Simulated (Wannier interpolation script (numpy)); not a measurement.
# Anomalous Hall conductivity of Ni from two sets of Wannier functions

Nickel (Ni) (space group Fm3̄m, No. 225), a = 3.524 Å. One run (PBEsol with spin–orbit coupling in the unnamed code) was turned into two sets of Wannier functions: one by projecting on atomic orbitals, one whose spread was then minimised. The physics shouldn't depend on this choice, so the difference hints at the error of the interpolation and of the sums, which run over 154 × 154 × 154 and 105 × 105 × 105 points. Counted along the magnetisation, which points along a cube edge, with Fermi occupations at 300 K.

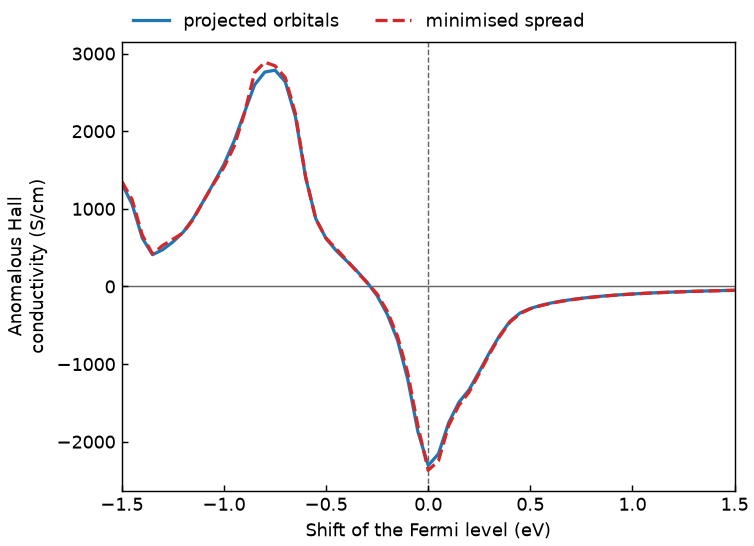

At the Fermi level the anomalous Hall conductivity is −2310 with the projected orbitals and −2370 S/cm with the minimised spread. Over the range shown the curves lie at most 157 S/cm apart, at −0.85 eV, or 5 % of the largest value. This is the intrinsic part alone; skew scattering and side jump are left out.

Unless a measurement is named, the values are calculated.

Measured cost of the runs behind these results (Wannier interpolation script, PBEsol, spin-orbit, Ni, 1 atom, k-mesh 7×7×7, cutoff 1070 eV), all on 4 threads of Arm Neoverse N1, shared host:

| run | wall time |
| --- | --- |
| sums over meshes up to 154×154×154 | 3.6 min |
| sums over meshes up to 49×49×49 | 30 s |

Each time is that of one step. Some steps read the files of earlier runs, which need not all be listed here.
